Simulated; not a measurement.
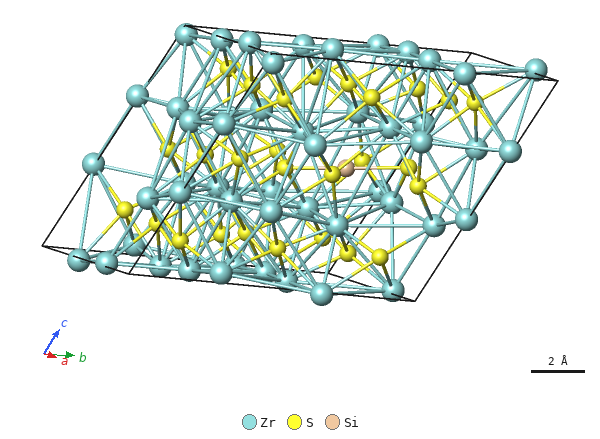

The structure as given in the input (ball-and-stick view of the cell of the calculation, seen at an oblique angle). An atom can appear more than once, as a periodic image.

## Single-point calculation of Zr₂₇SiS₂₇ (part 1 of 2)

System: Zr₂₇SiS₂₇ (defect cell, 55 atoms in the cell).
Method: DFT PBE, scalar-relativistic, plane waves, PAW, spin-polarised.

The structure derives from an entry of the Crystallography Open Database.

### Input
```yaml
crystal:
  lattice:
    - [0.0, 7.875, 7.875]
    - [7.875, 0.0, 7.875]
    - [7.875, 7.875, 0.0]
  atoms:
    - { symbol: Zr, position: [-0.0171904225, 0.0295695004, -0.0404502687] }
    - { symbol: Zr, position: [-0.0242221345, 0.0035945906, 0.3681461643] }
    - { symbol: Zr, position: [0.0002891794, -0.0063046043, 0.6793277213] }
    - { symbol: Zr, position: [0.018614439, 0.2958154986, 0.0432987847] }
    - { symbol: Zr, position: [-0.0004626263, 0.335415005, 0.3248630002] }
    - { symbol: Zr, position: [0.0239188059, 0.3309252609, 0.6281675267] }
    - { symbol: Zr, position: [-0.0028534733, 0.6796175856, -0.0083684384] }
    - { symbol: Zr, position: [0.0379784835, 0.6268143883, 0.3304854942] }
    - { symbol: Zr, position: [-0.044274106, 0.6970694075, 0.6800224861] }
    - { symbol: Zr, position: [0.3319416066, 0.0372421965, -0.0181206472] }
    - { symbol: Zr, position: [0.3769998749, -0.071606146, 0.3590285942] }
    - { symbol: Zr, position: [0.3036100408, 0.049308309, 0.668495858] }
    - { symbol: Zr, position: [0.3148666678, 0.3240605126, -0.0115725921] }
    - { symbol: Zr, position: [0.3025104134, 0.3496854111, 0.3476726912] }
    - { symbol: Zr, position: [0.3234297208, 0.3202958346, 0.6982485106] }
    - { symbol: Zr, position: [0.3639602569, 0.6652850142, 0.0074417787] }
    - { symbol: Zr, position: [0.3519336026, 0.672956822, 0.2996577648] }
    - { symbol: Zr, position: [0.2664963145, 0.6620618618, 0.7229418855], spin: 0.2 }
    - { symbol: Zr, position: [0.6884013102, 0.0122066881, 0.0110540344] }
    - { symbol: Zr, position: [0.6736314498, 0.014279615, 0.3036776695] }
    - { symbol: Zr, position: [0.6931458888, -0.0167012565, 0.6502977049] }
    - { symbol: Zr, position: [0.6680328396, 0.3065667498, 0.0131537068] }
    - { symbol: Zr, position: [0.7034527168, 0.2840846496, 0.3278728692] }
    - { symbol: Zr, position: [0.6199922975, 0.4022137332, 0.6455462497] }
    - { symbol: Zr, position: [0.6364335702, 0.6607238283, 0.0031701364] }
    - { symbol: Zr, position: [0.7262414781, 0.6768795907, 0.2691330184], spin: 0.2 }
    - { symbol: Zr, position: [0.6545148529, 0.6666726464, 0.7031035617] }
    - { symbol: S, position: [0.1815579497, 0.1332050591, 0.2030904923] }
    - { symbol: S, position: [0.1741670205, 0.1488027859, 0.4798736032] }
    - { symbol: S, position: [0.1375938066, 0.186655954, 0.8455400947] }
    - { symbol: S, position: [0.1869022999, 0.5004278816, 0.1390841044] }
    - { symbol: S, position: [0.1691087558, 0.5135229402, 0.5175165789] }
    - { symbol: S, position: [0.1238107683, 0.4982770403, 0.8437984411] }
    - { symbol: S, position: [0.154604742, 0.8521354267, 0.1627726748] }
    - { symbol: S, position: [0.1604047732, 0.8183438999, 0.5063774673] }
    - { symbol: S, position: [0.179414837, 0.8380701073, 0.8400592618] }
    - { symbol: S, position: [0.4688440107, 0.1694926054, 0.1822021087] }
    - { symbol: S, position: [0.5005512291, 0.1696807299, 0.4980167964] }
    - { symbol: S, position: [0.5311192698, 0.1640261388, 0.817777746] }
    - { symbol: S, position: [0.5132445729, 0.4670519554, 0.1828895491] }
    - { symbol: S, position: [0.4994942639, 0.4609872456, 0.4744720163], spin: 0.2 }
    - { symbol: S, position: [0.4863807687, 0.4951051625, 0.8591258104] }
    - { symbol: S, position: [0.5148460942, 0.8449909151, 0.1363767535] }
    - { symbol: S, position: [0.5045837006, 0.8650125209, 0.5269018266], spin: 0.2 }
    - { symbol: S, position: [0.4824138766, 0.8630588623, 0.8274437572] }
    - { symbol: S, position: [0.8599552476, 0.1468184721, 0.1509130401] }
    - { symbol: S, position: [0.8253907776, 0.1789372161, 0.5243633759] }
    - { symbol: S, position: [0.8215667606, 0.2017692675, 0.7966454323] }
    - { symbol: S, position: [0.8312356184, 0.4931615986, 0.1564404666] }
    - { symbol: S, position: [0.8318372424, 0.5155098839, 0.4943788812] }
    - { symbol: S, position: [0.8462514496, 0.4762039843, 0.8395149409] }
    - { symbol: S, position: [0.8714235516, 0.8352486948, 0.1637953006] }
    - { symbol: S, position: [0.8357602466, 0.8212531852, 0.4795559669] }
    - { symbol: S, position: [0.803660914, 0.8414469026, 0.8570482681] }
    - { symbol: Si, position: [0.4980500194, 0.6631094569, 0.4977027986], spin: 0.2 }
magnetization:
  spin_polarized: true
basis:
  ecutwfc: 420
  fft_grid_basis: typed
kpoints:
  mp_grid: { grid: [1, 1, 1] }
hamiltonian:
  xc: pbe
  pseudopotentials: { kind: paw }
scf:
  occupations: { method: gaussian, width: 0.05 }
output:
  forces: true
  stress: false
  eigenvalues: true
  bader: true
  write_density: true
  volumetric_format: npy
  populations: true
```

Run on 8 threads of Intel Xeon (Sapphire Rapids), 32 GiB of memory available, shared host.

Launch command:
```bash
dft run input.yaml --threads 8 --pin off --max-ram 16384MiB --backend cpu --events-out ev --progress --plain --runs-dir out
```

### What the program printed
```
Engine: dft, x86_64-unknown-linux-gnu
Pseudopotentials: kind: paw
Pseudopotential: Zr, paw, valence charge 12, recommended cutoff 420 eV (normal), Zr.paw
Pseudopotential: S, paw, valence charge 6, recommended cutoff 420 eV (normal), S.paw
Pseudopotential: Si, paw, valence charge 4, recommended cutoff 420 eV (normal), Si.paw
Functional definition: PBE
  parameter kappa = 0.804
  parameter beta = 0.06672455060314922
  exchange = pbe_x(kappa = kappa, mu = beta*pi^2/3)
  correlation = pbe_c(beta = beta)
Crystal: 55 atoms, lattice volume = 976.746 Å³
Basis set: ecut = 420 eV, 19195 PW (Γ), exchange–correlation on 150×150×150 points (8 copies of the dense FFT grid, shifted against one another)
Bands: 301, of which v1, the nominal top of the filled ones, is band 245 counted from 1 (244 counted from 0)
Symmetry: 1 space group operations
Space group: P1 (ITA 1), of the structure as read, at distance tolerance 9.9e-5 Å
Magnetic group: BNS 1.1 (UNI 1), of the structure as read, at distance tolerance 9.9e-5 Å
k-points: 1
Non-local potential: Zr, projectors of the file, l = 0: 3, l = 1: 2, l = 2: 2, l = 3: 2
Non-local potential: S, projectors of the file, l = 0: 2, l = 1: 2, l = 2: 2
Non-local potential: Si, projectors of the file, l = 0: 2, l = 1: 2, l = 2: 2
PAW form: soft (Blöchl's): semilocal exchange-correlation on the pseudo side does not see the compensation charge
PAW one-centre angular grid: Zr, 590 points (default); XC on 64 Gauss nodes
PAW one-centre angular grid: S, 110 points (default); XC on 64 Gauss nodes
PAW one-centre angular grid: Si, 110 points (default); XC on 64 Gauss nodes
Initial density: superposition of atomic densities (chi_scale 0.1, normalization cell, long waves kept (reshape's long-wave potential 0.08 eV rms))
Starting moments: Σ|m| = 1 μB on 5 of 55 sites
Initial wavefunctions: pseudopotential atomic-orbital guess
Functional: x = pbe(κ = 0.804, μ = 0.2195149727645171), c = pbe(β = 0.06672455060314922)
SCF iter   1: F=—  HF=-138038.933927 eV  |F-HF|=—  |Δ(HF+E_count)|=         —  Δρ=2.33e-2 (↑2.33e-2 ↓2.33e-2)  dr2=6.77e1  dr2_m=2.37e-2  M=0.001 μB ∫|m|=0.234 μB  β_m=0.30  ethr=3.10e-3  ⟨swp⟩=6.0  Hψ=2377  notcnv=0  defer=6
Mixer restart at iter 1: flushing history
preconditioner: auto → Resta (q_TF=auto, 2.432 Å⁻¹)  ε∞=8.5  [insulator: Δε(μ)=0.218 eV  Ē_g=7.195 eV  σ=0.050 eV  W_gap=1.00  n_scr=258 (ndim 8)  ℏωp=19.7 eV  f_vac=0.000  D(μ)=0.36/eV (n_scr^D=0)  ε∞_Penn≈8.5]
spin=Collinear: Resta preconditioning applied to the charge; magnetization (m = ρ↑ − ρ↓) channel mixes plain (no charge-response kernel on spin).
SCF iter   2: F=—  HF=-138032.197222 eV  |F-HF|=—  |Δ(HF+E_count)|=    6.74e0  Δρ=1.49e-2 (↑1.47e-2 ↓1.49e-2)  dr2=2.53e1  dr2_m=1.26e-2  M=0.000 μB ∫|m|=0.188 μB  β_m=0.52  ethr=3.10e-3  ⟨swp⟩=2.0  Hψ=931  notcnv=0  defer=84
SCF iter   3: F=—  HF=-138028.923672 eV  |F-HF|=—  |Δ(HF+E_count)|=    3.27e0  Δρ=5.49e-3 (↑5.43e-3 ↓5.49e-3)  dr2=3.96e0  dr2_m=1.26e-3  M=0.000 μB ∫|m|=0.085 μB  β_m=0.54  ethr=3.10e-3  ⟨swp⟩=3.0  Hψ=854  notcnv=0  defer=84
SCF iter   4: F=—  HF=-138028.584261 eV  |F-HF|=—  |Δ(HF+E_count)|=   3.39e-1  Δρ=2.45e-3 (↑2.45e-3 ↓2.45e-3)  dr2=5.07e-1  dr2_m=1.19e-4  M=-0.000 μB ∫|m|=0.043 μB  β_m=0.63  ethr=8.07e-4  ⟨swp⟩=2.0  Hψ=771  notcnv=0  defer=84
SCF iter   5: F=—  HF=-138028.612765 eV  |F-HF|=—  |Δ(HF+E_count)|=   2.85e-2  Δρ=1.11e-3 (↑1.11e-3 ↓1.10e-3)  dr2=1.37e-1  dr2_m=9.06e-6  M=-0.000 μB ∫|m|=0.020 μB  β_m=0.65  ethr=1.03e-4  ⟨swp⟩=2.0  Hψ=792  notcnv=0  defer=84
SCF iter   6: F=—  HF=-138028.605912 eV  |F-HF|=—  |Δ(HF+E_count)|=   6.85e-3  Δρ=4.95e-4 (↑4.95e-4 ↓4.95e-4)  dr2=3.13e-2  dr2_m=1.96e-6  M=-0.000 μB ∫|m|=0.010 μB  β_m=0.64  ethr=2.80e-5  ⟨swp⟩=2.0  Hψ=656  notcnv=0  defer=84
SCF iter   7: F=—  HF=-138028.606795 eV  |F-HF|=—  |Δ(HF+E_count)|=   8.83e-4  Δρ=2.13e-4 (↑2.12e-4 ↓2.13e-4)  dr2=3.01e-3  dr2_m=6.76e-7  M=-0.000 μB ∫|m|=0.006 μB  β_m=0.76  ethr=6.38e-6  ⟨swp⟩=2.0  Hψ=644  notcnv=0  defer=84
SCF iter   8: F=—  HF=-138028.608053 eV  |F-HF|=—  |Δ(HF+E_count)|=   1.26e-3  Δρ=1.14e-4 (↑1.14e-4 ↓1.14e-4)  dr2=2.13e-3  dr2_m=9.87e-8  M=-0.000 μB ∫|m|=0.003 μB  β_m=0.70  ethr=6.14e-7  ⟨swp⟩=2.0  Hψ=886  notcnv=0  defer=84
SCF iter   9: F=—  HF=-138028.608028 eV  |F-HF|=—  |Δ(HF+E_count)|=   2.56e-5  Δρ=3.95e-5 (↑3.95e-5 ↓3.91e-5)  dr2=1.86e-4  dr2_m=1.75e-8  M=-0.000 μB ∫|m|=0.002 μB  β_m=0.72  ethr=4.35e-7  ⟨swp⟩=2.0  Hψ=646  notcnv=0  defer=84
SCF iter  10: F=—  HF=-138028.608040 eV  |F-HF|=—  |Δ(HF+E_count)|=   1.26e-5  Δρ=2.01e-5 (↑1.99e-5 ↓2.01e-5)  dr2=5.51e-5  dr2_m=6.49e-9  M=-0.000 μB ∫|m|=0.001 μB  β_m=0.74  ethr=3.80e-8  ⟨swp⟩=2.0  Hψ=764  notcnv=0  defer=84
SCF iter  11: F=—  HF=-138028.608039 eV  |F-HF|=—  |Δ(HF+E_count)|=   1.13e-6  Δρ=1.02e-5 (↑9.98e-6 ↓1.02e-5)  dr2=1.33e-5  dr2_m=2.53e-9  M=-0.000 μB ∫|m|=0.001 μB  β_m=0.71  ethr=1.12e-8  ⟨swp⟩=2.0  Hψ=646  notcnv=0  defer=84
SCF iter  12: F=—  HF=-138028.608039 eV  |F-HF|=—  |Δ(HF+E_count)|=   2.03e-7  Δρ=3.72e-6 (↑3.61e-6 ↓3.72e-6)  dr2=1.44e-6  dr2_m=9.85e-10  M=0.000 μB ∫|m|=0.000 μB  β_m=0.74  ethr=2.72e-9  ⟨swp⟩=2.0  Hψ=646  notcnv=0  defer=84
SCF iter  13: F=—  HF=-138028.608039 eV  |F-HF|=—  |Δ(HF+E_count)|=   2.07e-7  Δρ=2.08e-6 (↑2.08e-6 ↓2.01e-6)  dr2=7.59e-7  dr2_m=3.91e-10  M=0.000 μB ∫|m|=0.000 μB  β_m=0.64  ethr=2.95e-10  ⟨swp⟩=2.0  Hψ=764  notcnv=0  defer=84
SCF iter  14: F=-138028.608039 eV  HF=-138028.608039 eV  |F-HF|=1.80e-8  |Δ(HF+E_count)|=   3.40e-8  Δρ=8.17e-7 (↑7.63e-7 ↓8.17e-7)  dr2=4.37e-8  dr2_m=2.34e-10  M=0.000 μB ∫|m|=0.000 μB  ethr=2.04e-11  ⟨swp⟩=11.0  Hψ=2827  notcnv=0
SCF 1 converged in 14 iterations: F = -138028.608039 eV  dr2 = 4.37e-8
  greatest PAW one-centre occupation: 0.996 electrons in one spin orbital (limit 2), on the Zr atom at site 17 (counted from 0), in its partial waves of l = 0
```

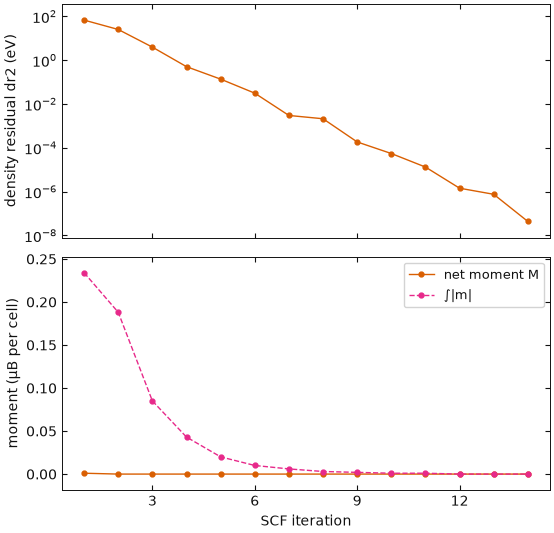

Convergence of the self-consistent field: density residual dr2 and magnetic moment against the SCF iteration. The residual falls at every step. The net moment stays at 0.0 μB per cell, and ∫|m| falls to zero.

```
iteration 14: the least curvature of the free energy that was read at this close is 0.365 (0.520 in the run's own bands): not negative
WARN: the starting moments were not kept: the SCF closed with an absolute magnetisation of 2.4e-4 μB, where they sum to 1 μB in size (5 sites). That is at most 0.1 of that sum. Measured as dr2_m measures the in/out step, that magnetisation stands 5.4e-10 eV from none, at or under the dr2_threshold of 1.0e-7 eV: it is no larger than a step whose dr2_m would equal this threshold. The system may hold no moment; this SCF shows only that its start led to no more than that. To try another start: raise the starting moments (crystal.atoms[].spin, magnetization.per_species, magnetization.initial_magnetization, or on a non-collinear deck that types none of these the spinor_matrix: blocks that start its atoms; where the total moment is fixed, keep their sum and leave initial_magnetization as it is; typed ones take the place of any that the run laid by itself, positive ones on a crystal's lanthanoids without a Hubbard term where scf.initial_density.shell_occupations: [] is typed) or, if the notice of its spin-set hold's release reads "site moments contracting" or "site moments show no strong build", lengthen the hold (scf.mixing.spin_hold: { on: { confirm: 4 } }). Each may lead to a state that holds a moment. A second SCF, from the converged charge density, with the starting moments and any scf.initial_density.shell_occupations laid on it anew, would have followed, and was not run: the deck does not ask for one (magnetization.retry_lost_moments is false, the default). To let it run, set magnetization.retry_lost_moments: true and run the deck again, where that key's refused combinations let it; where memory then withholds it, that run's warning says so.
SCF converged after 14 iterations
Magnetization: 0.0000 μB (245.0000 up, 245.0000 down)
Absolute magnetization: 0.0002 μB (∫|ρ↑−ρ↓|, with the PAW one-centre terms)
Spin contamination: 0.0000 ħ² per cell (⟨S²⟩ above its minimum at these occupations)
Per-site moments (μB) at R_I (Å): [(1.7027759286192956e-6, 1.0270737468211677), (6.121557077492178e-6, 1.0598503951814349), (2.1352025273724102e-7, 1.0765673952770318), (1.906137611474985e-6, 1.0219445373129652), (1.4857191500908951e-6, 1.0724866367452257), (5.223569880053519e-6, 1.0716290973242502), (-1.183286712431663e-6, 1.0743132099183181), (-7.42695701867962e-6, 1.044065306474805), (-4.24097862954644e-6, 1.0474999909996268), (4.503054381335993e-7, 1.0703506600155603), (4.406774229298218e-6, 1.039172009639911), (1.0560239109180813e-6, 1.0261451582542902), (-5.497502048420816e-6, 1.0764173573876634), (-1.0271220814479783e-5, 1.0758366790787226), (-3.898410098953528e-7, 1.0462632626612174), (8.150489003691669e-7, 1.0481107872453814), (1.251019372520334e-5, 1.0679931330345191), (2.2166881566962193e-6, 0.9998264004621856), (-9.79139691651084e-6, 1.077650224678505), (-3.0856398952673864e-6, 1.0435965942452956), (-6.21709044447318e-6, 1.0568725072278438), (-3.412797739795719e-6, 1.0739602893683136), (2.0942667822291715e-6, 1.0248113537567733), (2.019238141096057e-6, 1.0345942231200835), (-3.9612670627612e-6, 1.046537318130957), (1.248495483611072e-6, 0.9965659936194001), (6.362343141395003e-6, 1.0562982535926224), (-1.0676415262546367e-7, 1.048425729010309), (7.959738847764516e-8, 1.0764291543026039), (-8.135364842313373e-8, 1.0261451582542902), (8.06653528680313e-8, 1.044065306474805), (-5.488618980856262e-8, 1.0625043022689702), (1.447898763861541e-7, 1.007766819079889), (4.000452082719557e-8, 1.09591872060363), (-3.0729723935719813e-7, 1.0598503951814349), (1.2938595992389595e-7, 0.9998264004621856), (-6.528556247700842e-8, 1.0775972795782562), (-1.9980011228082055e-7, 1.0470800321508227), (-4.3132987189391775e-8, 1.0718559362756406), (8.055369365029712e-8, 1.046537318130957), (1.9293257157683548e-7, 0.9827813133580301), (1.0399886308809813e-7, 1.0373532071014944), (2.1847955573275135e-7, 1.04671084529816), (6.011905512414788e-7, 1.0176006189854976), (1.3035972960511764e-7, 1.0481107872453814), (1.8857683379352365e-8, 1.0219445373129652), (4.332678010272996e-8, 1.0765673952770318), (-9.166283291869657e-8, 1.0540056600842), (1.2333179752650593e-7, 0.9965659936194001), (-1.1628607009781639e-7, 1.0542281950607728), (-9.935617340449513e-8, 1.0803430503384384), (2.136807890258774e-7, 1.0093351569981364), (1.0404021252482311e-7, 1.0700809842506196), (2.5004017023220997e-7, 1.0474999909996268), (-1.299255306585975e-7, 0.9827813133580301)]
Free energy (F): -138028.608039 eV
Harris-Foulkes:  -138028.608039 eV  (|F-HF|=1.80e-8)
Internal energy: -138028.608029 eV  (E = F + TS)
E sigma→0 (E₀):  -138028.608034 eV
Entropy (-TS):   -0.000011 eV (-0.000 meV/atom)
Fermi energy:    14.413361 eV
--- Per-component energies (eV) ---
  E_band       = -1832.012605
  E_kinetic    = 12068.281019
  E_local      = -19229.151225  (includes V_loc(G=0)·N_el)
  E_nonlocal   = 2939.966932
  E_hartree    = 6178.459279
  E_xc         = -7113.664905
  E_vxc        = -7662.320324  (∫ρ·V_xc dr)
  E_paw        = -96482.150514  (= ΣΔE_a)
  E_vpaw       = -2305.709641  (= ΣTr[D̂ρ^β])
  E_aug_tail   = 0.000717  (compensation charges beyond the density's cutoff)
  E_ewald      = -36390.349332
  E_smearing   = -0.000011  (= −TS)
  E_closure    = 0.000000  (closes the sum)
  Σ components = -138028.608039   (vs F -138028.608039, Δ=0.00e0)
```

Cost: the run behind this (55 atoms in its input) took 97 s (wall time) on 8 threads of Intel Xeon Platinum 8488C (Sapphire Rapids). The machine was shared, and the program was a development build.
